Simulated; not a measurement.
# X-ray emission from the valence band of Sc

Sc, hexagonal, space group P6₃/mmc (No. 194), with a = 3.309 Å and c = 5.273 Å. A PBE calculation by the program (a plane-wave cutoff of 420 eV and 12 × 12 × 8 k-points); the density of states was taken on 18 × 18 × 10 k-points. Each emission line was made from the density of states around the emitting atom, broadened by 0.2 eV (Gaussian, full width), by the core hole's lifetime and by 0.03 eV more for each eV of depth, for the lifetime of the hole that is left in the band, without transition matrix elements; energies count from the Fermi level, not from the core level.

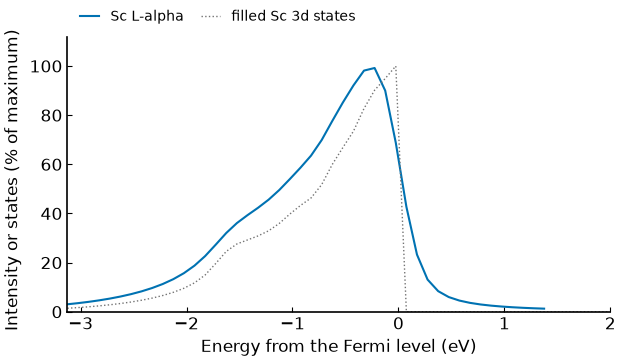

The maximum: Sc L-alpha at −0.2 eV. Each line shows only some of the states around its own atom: Sc L-alpha the d states of Sc.

Measured cost: 3.1 s on 4 threads of Arm Neoverse V2, shared host (SCF, fields at the nuclei and DOS, PBE, Sc, 2 atoms, k-mesh 12×12×8, cutoff 420 eV, dense mesh 18×18×10).
